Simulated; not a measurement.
# Optical absorption of PbO by PBEsol, LDA and r²SCAN

PbO, orthorhombic, space group Pbcm (No. 57), with a = 5.876 Å, b = 5.476 Å and c = 4.743 Å. The same cell was run with PBEsol, LDA and r²SCAN on 6 × 6 × 6 k-points with the bands interpolated in between, from independent transitions between the bands. The plot shows ε₂ for a field along the crystal's 4.74 Å period.

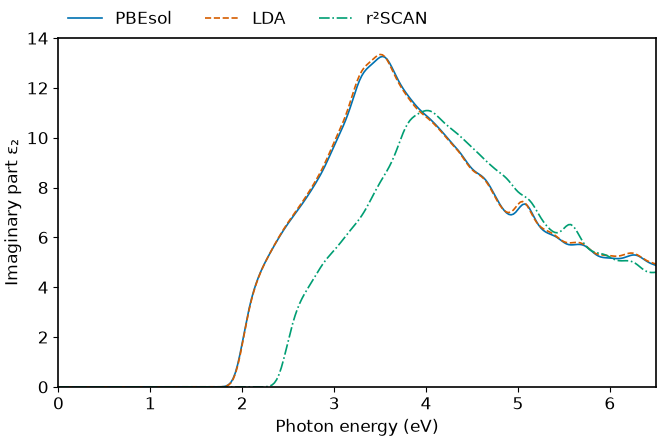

| functional | smallest vertical gap (eV) | ε∞, field along the crystal's 4.74 Å period | one peak of ε₂ (eV) |
| --- | --- | --- | --- |
| PBEsol | 2.10 | 8.97 | 3.5 |
| LDA | 2.11 | 9.00 | 3.5 |
| r²SCAN | 2.56 | 7.38 | 4.0 |

r²SCAN opens the widest vertical gap, 2.56 eV, 0.46 eV more than PBEsol, and has the lowest ε∞. Excitons are missing, so measured absorption is stronger near its onset. Local fields are left out. These functionals as a rule give too small a gap, while the missing spin–orbit coupling, sizeable for Pb, as a rule widens it.

Unless a measurement is named, the values are calculated.

Wall times of the underlying runs (SCF, optical response and bands, PbO, 8 atoms, k-mesh 4×4×5, dense mesh 6×6×6), all on 4 threads of Intel Xeon 6975P-C (Granite Rapids), shared host:

| level | cutoff | wall time |
| --- | --- | --- |
| PBEsol | 420 eV | 47 s |
| LDA | 420 eV | 52 s |
| r2SCAN | 500 eV | 91 s |
